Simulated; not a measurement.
**C3H5B: geometry relaxation**

- system: C3H5B
- method: RKS PBE0-D4/def2-TZVP

Figures and captions count atoms from 1; the log counts them from 0 in places.

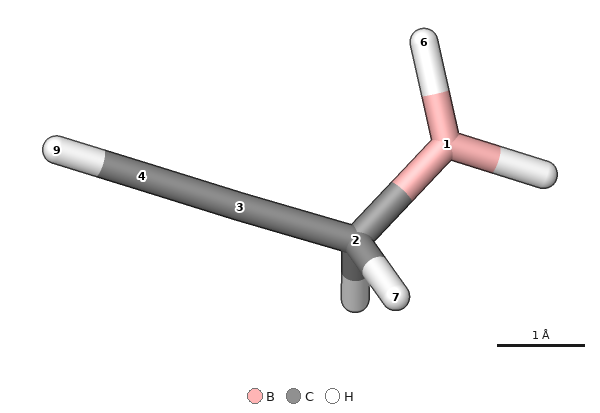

**Figure 1.** The starting structure (stick view, seen at a tilt; atoms are numbered from 1 in the order of the input). Bond lengths as drawn: B–C 1.57 Å, B–H 1.22 Å, C–C 1.22 to 1.46 Å and C–H 1.08 to 1.12 Å.

### Input
```yaml
crystal:
  periodic: [false, false, false]
  atoms:
    - {symbol: B, position_ang: [-0.396287, 0.905679, -1.168957]}
    - {symbol: C, position_ang: [0.289923, -0.327096, -0.478398]}
    - {symbol: C, position_ang: [0.159215, -0.488672, 0.962416]}
    - {symbol: C, position_ang: [0.037069, -0.605832, 2.173434]}
    - {symbol: H, position_ang: [-0.274915, 1.019423, -2.375283]}
    - {symbol: H, position_ang: [-1.031628, 1.733165, -0.546049]}
    - {symbol: H, position_ang: [1.365221, -0.292916, -0.787082]}
    - {symbol: H, position_ang: [-0.079290, -1.232053, -1.023587]}
    - {symbol: H, position_ang: [-0.069309, -0.711697, 3.243504]}
basis:
  gaussian: {orbitals: def2-TZVP}
hamiltonian: {xc: pbe0, dispersion: d4}
relax: {f_tol: 0.005, max_steps: 200}
```

Launch command:
```bash
dft run in.yaml --threads 2 --pin off --events-out ev --progress --plain --max-ram 4352MiB
```

### What the program printed
```
Functional definition: PBE0
  name "PBE0"
  cite "Adamo & Barone, J. Chem. Phys. 110, 6158 (1999) doi:10.1063/1.478522"
  cite "Perdew, Burke & Ernzerhof, Phys. Rev. Lett. 77, 3865 (1996) doi:10.1103/PhysRevLett.77.3865"
  parent pbe
  parameter a = 0.25
  parameter kappa = 0.804
  parameter beta = 0.06672455060314922
  exchange = (1 - a)*pbe_x(kappa = kappa, mu = beta*pi^2/3) + a*exact_x
  correlation = pbe_c(beta = beta)
929 factors; their error is unknown
mean field evaluation 1: about -3856.3230 eV, gradient 4.9e1 eV
mean field evaluation 2: about -3856.0278 eV, gradient 4.9e1 eV
mean field evaluation 4: about -3862.2668 eV, gradient 4.8e0 eV
mean field evaluation 8: about -3862.3197 eV, gradient 3.0e-2 eV
mean field evaluation 16: about -3862.3155 eV, gradient 5.0e-5 eV
mean field -3862.31547711 eV, -141.9374758125 hartree, gradient 5.0e-5 eV, S^2 0.000000; 0 other end points of the search recorded, 0 dependent functions left out
the calculation of the forces begins
reference -3862.31550866 eV, -141.9374769717 hartree; 14, 14 occupied and 140, 140 virtual orbitals, 929 factors
relax step   1: F+E_penalty+E_count = -3862.42614490 eV  Δ(F+E_penalty+E_count) = +0.000e0 eV  max|allowed force component| = 1.846e0 eV/Å  Δτ_max = 0.0000 Å  (27 SCF iters, accepted)
these checks for a lower state are left out or cut short: starts, cluster_reference, orbital_swaps, neighbouring_geometries, increment
929 factors; their error is unknown
mean field -3862.36829860 eV, -141.9394169662 hartree, gradient 1.1e-5 eV, S^2 0.000000; 0 other end points of the search recorded, 0 dependent functions left out
the calculation of the forces begins
reference -3862.36832994 eV, -141.9394181179 hartree; 14, 14 occupied and 140, 140 virtual orbitals, 929 factors
relax step   2: F+E_penalty+E_count = -3862.47968521 eV  Δ(F+E_penalty+E_count) = -5.354e-2 eV  max|allowed force component| = 1.982e-1 eV/Å  Δτ_max = 0.0430 Å  (31 SCF iters, accepted)
these checks for a lower state are left out or cut short: starts, cluster_reference, orbital_swaps, neighbouring_geometries, increment
929 factors; their error is unknown
mean field -3862.37057587 eV, -141.9395006546 hartree, gradient 1.1e-5 eV, S^2 0.000000; 0 other end points of the search recorded, 0 dependent functions left out
the calculation of the forces begins
reference -3862.37060715 eV, -141.9395018039 hartree; 14, 14 occupied and 140, 140 virtual orbitals, 929 factors
relax step   3: F+E_penalty+E_count = -3862.48207407 eV  Δ(F+E_penalty+E_count) = -2.389e-3 eV  max|allowed force component| = 2.377e-2 eV/Å  Δτ_max = 0.0101 Å  (31 SCF iters, accepted)
these checks for a lower state are left out or cut short: starts, cluster_reference, orbital_swaps, neighbouring_geometries, increment
929 factors; their error is unknown
mean field evaluation 32: about -3862.3733 eV, gradient 4.4e-1 eV
mean field -3862.37059537 eV, -141.9395013711 hartree, gradient 1.1e-5 eV, S^2 0.000000; 0 other end points of the search recorded, 0 dependent functions left out
the calculation of the forces begins
reference -3862.37062664 eV, -141.9395025203 hartree; 14, 14 occupied and 140, 140 virtual orbitals, 929 factors
relax step   4: F+E_penalty+E_count = -3862.48211644 eV  Δ(F+E_penalty+E_count) = -4.237e-5 eV  max|allowed force component| = 1.050e-2 eV/Å  Δτ_max = 0.0030 Å  (32 SCF iters, accepted)
these checks for a lower state are left out or cut short: starts, cluster_reference, orbital_swaps, neighbouring_geometries, increment
929 factors; their error is unknown
mean field -3862.37059264 eV, -141.9395012706 hartree, gradient 1.1e-5 eV, S^2 0.000000; 0 other end points of the search recorded, 0 dependent functions left out
the calculation of the forces begins
reference -3862.37062390 eV, -141.9395024195 hartree; 14, 14 occupied and 140, 140 virtual orbitals, 929 factors
relax step   5: F+E_penalty+E_count = -3862.48213040 eV  Δ(F+E_penalty+E_count) = -1.395e-5 eV  max|allowed force component| = 3.199e-3 eV/Å  Δτ_max = 0.0032 Å  (32 SCF iters, accepted)
929 factors; their error is unknown
mean field evaluation 64: about -3862.3706 eV, gradient 2.7e-3 eV
```

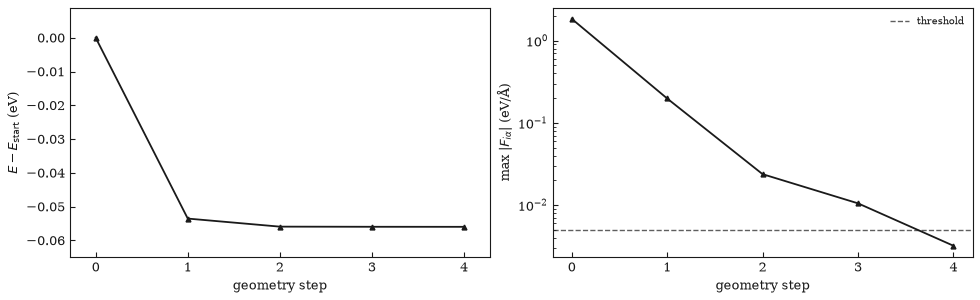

**Figure 2.** Progress of the relaxation, step by step (the first geometry is step 0 here and step 1 in the log).

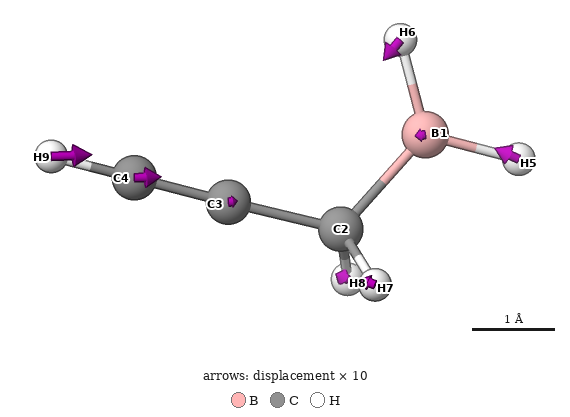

**Figure 3.** The starting structure with the displacements as pink arrows, magnified 10 times (ball-and-stick view, seen at a tilt). The two geometries are laid on each other by the best rigid fit. Over 4 geometry steps the energy falls by 0.056 eV. Largest force component: 1.8 eV/Å at the start, 0.0032 eV/Å at the end. H9 moves most after the best rigid fit: 0.053 Å. Largest moves by element: H 0.053 Å, C 0.035 Å, B 0.014 Å. Among the contacts that change: C3–C4 1.223 → 1.201 Å, B1–H6 1.215 → 1.193 Å, B1–H5 1.218 → 1.197 Å, C2–H7 1.119 → 1.101 Å. (Atoms are counted from 1 in the order of the input.)

```
mean field -3862.37059264 eV, -141.9395012706 hartree, gradient 1.1e-5 eV, S^2 0.000000; 1 other end points of the search recorded, 0 dependent functions left out
the calculation of the forces begins
reference -3862.37062390 eV, -141.9395024195 hartree; 14, 14 occupied and 140, 140 virtual orbitals, 929 factors
Total energy: -3862.48216166 eV, -141.9436013566 hartree
Atom 0 at    -0.394684     0.900267    -1.156040 Å, force    -0.003199     0.000751    -0.000609 eV/Å
Atom 1 at     0.292685    -0.330044    -0.482436 Å, force     0.001497    -0.000489    -0.001459 eV/Å
Atom 2 at     0.157933    -0.483751     0.951148 Å, force    -0.000776     0.000483     0.003030 eV/Å
Atom 3 at     0.035082    -0.594401     2.140226 Å, force     0.001667    -0.002361    -0.000661 eV/Å
Atom 4 at    -0.281745     1.021010    -2.341351 Å, force     0.000828     0.000067     0.000565 eV/Å
Atom 5 at    -1.016266     1.705654    -0.532155 Å, force     0.000618     0.000420    -0.000086 eV/Å
Atom 6 at     1.355393    -0.297269    -0.769481 Å, force    -0.000076    -0.000642    -0.000075 eV/Å
Atom 7 at    -0.075819    -1.227197    -1.003901 Å, force     0.000397     0.000163    -0.000103 eV/Å
Atom 8 at    -0.072580    -0.694268     3.193988 Å, force    -0.000956     0.001608    -0.000602 eV/Å
Dipole moment:     0.065605    -0.064199    -0.145267 e Å
```

### Trajectory as extended XYZ (Å, eV, eV/Å), 5 frames, from step=1 to step=5
```
9
Properties=species:S:1:pos:R:3:forces:R:3 step=1 energy=-3862.42614
B    -0.3963    0.9057   -1.1690   -0.1297   0.2094  -0.0360
C     0.2899   -0.3271   -0.4784    0.2148  -0.2395  -0.3609
C     0.1592   -0.4887    0.9624   -0.1916  -0.1701   1.8456
C     0.0371   -0.6058    2.1734    0.1653   0.1529  -1.6165
H    -0.2749    1.0194   -2.3753   -0.0382  -0.0594   0.4733
H    -1.0316    1.7332   -0.5460    0.2584  -0.3372  -0.2508
H     1.3652   -0.2929   -0.7871   -0.4857  -0.0152   0.2312
H    -0.0793   -1.2321   -1.0236    0.1458   0.3965   0.3345
H    -0.0693   -0.7117    3.2435    0.0609   0.0625  -0.6204
9
Properties=species:S:1:pos:R:3:forces:R:3 step=2 energy=-3862.47968
B    -0.3962    0.9025   -1.1571   -0.0262   0.0486  -0.0332
C     0.2906   -0.3280   -0.4784    0.0824  -0.0903  -0.1414
C     0.1582   -0.4854    0.9559    0.0069   0.0168  -0.1092
C     0.0368   -0.5981    2.1445   -0.0173  -0.0232   0.1982
H    -0.2767    1.0152   -2.3482   -0.0185  -0.0033   0.1275
H    -1.0226    1.7175   -0.5392    0.0758  -0.1015  -0.0633
H     1.3574   -0.2951   -0.7722   -0.1651  -0.0012   0.0678
H    -0.0777   -1.2280   -1.0072    0.0482   0.1378   0.1025
H    -0.0697   -0.7007    3.2019    0.0138   0.0162  -0.1489
9
Properties=species:S:1:pos:R:3:forces:R:3 step=3 energy=-3862.48207
B    -0.3951    0.9009   -1.1567    0.0009  -0.0017   0.0000
C     0.2913   -0.3285   -0.4804    0.0071  -0.0043  -0.0238
C     0.1580   -0.4842    0.9528   -0.0053   0.0088  -0.0032
C     0.0360   -0.5962    2.1417    0.0035  -0.0028  -0.0102
H    -0.2792    1.0175   -2.3422   -0.0015   0.0021   0.0010
H    -1.0174    1.7090   -0.5373   -0.0003  -0.0008   0.0050
H     1.3535   -0.2957   -0.7694    0.0017   0.0009   0.0067
H    -0.0764   -1.2251   -1.0036   -0.0032  -0.0021   0.0057
H    -0.0705   -0.6977    3.1950   -0.0030  -0.0001   0.0187
9
Properties=species:S:1:pos:R:3:forces:R:3 step=4 energy=-3862.48212
B    -0.3950    0.9005   -1.1563   -0.0001   0.0007  -0.0011
C     0.2919   -0.3292   -0.4815    0.0035  -0.0025  -0.0105
C     0.1579   -0.4839    0.9518   -0.0032   0.0037   0.0045
C     0.0355   -0.5953    2.1408    0.0020  -0.0035   0.0020
H    -0.2803    1.0190   -2.3416   -0.0012   0.0021  -0.0018
H    -1.0168    1.7074   -0.5348   -0.0006   0.0000   0.0029
H     1.3544   -0.2963   -0.7694    0.0018  -0.0003   0.0021
H    -0.0762   -1.2261   -1.0037   -0.0010  -0.0021   0.0016
H    -0.0715   -0.6961    3.1946   -0.0012   0.0018   0.0001
9
Properties=species:S:1:pos:R:3:forces:R:3 step=5 energy=-3862.48213
B    -0.3947    0.9003   -1.1560   -0.0032   0.0008  -0.0006
C     0.2927   -0.3300   -0.4824    0.0015  -0.0005  -0.0015
C     0.1579   -0.4838    0.9511   -0.0008   0.0005   0.0030
C     0.0351   -0.5944    2.1402    0.0017  -0.0024  -0.0007
H    -0.2817    1.0210   -2.3414    0.0008   0.0001   0.0006
H    -1.0163    1.7057   -0.5322    0.0006   0.0004  -0.0001
H     1.3554   -0.2973   -0.7695   -0.0001  -0.0006  -0.0001
H    -0.0758   -1.2272   -1.0039    0.0004   0.0002  -0.0001
H    -0.0726   -0.6943    3.1940   -0.0010   0.0016  -0.0006
```

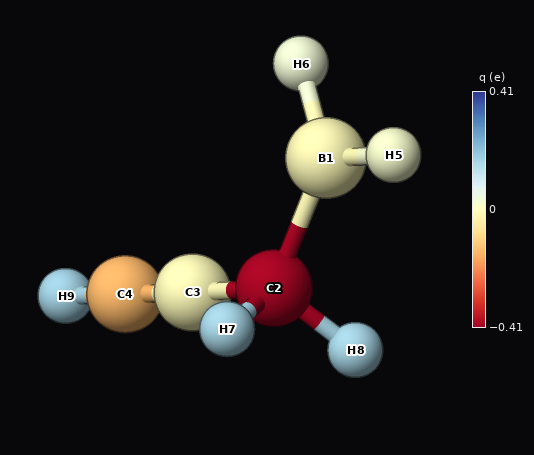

**Figure 4.** Mulliken charges, as the colour of each atom (ball-and-stick view, seen at a tilt; atoms are numbered from 1 in the order of the input). By element: B −0.01, C −0.39 to −0.01 and H +0.02 to +0.17 e.

### Summary

- outcome: converged
- total energy: −3862.4822 eV
- mean-field energy: −3862.3706 eV
- dispersion energy: −0.1115 eV
- SCF solution under orbital rotations: stable
- largest force (length of the vector) at the end: 0.003 eV/Å
- dipole moment: 0.83 D
- hardware: 2 threads of Intel Xeon @ 2.50GHz, 11 GiB of memory available, shared host
- wall time: 25 s (CPU time 48 s)
- peak memory: 0.29 GiB
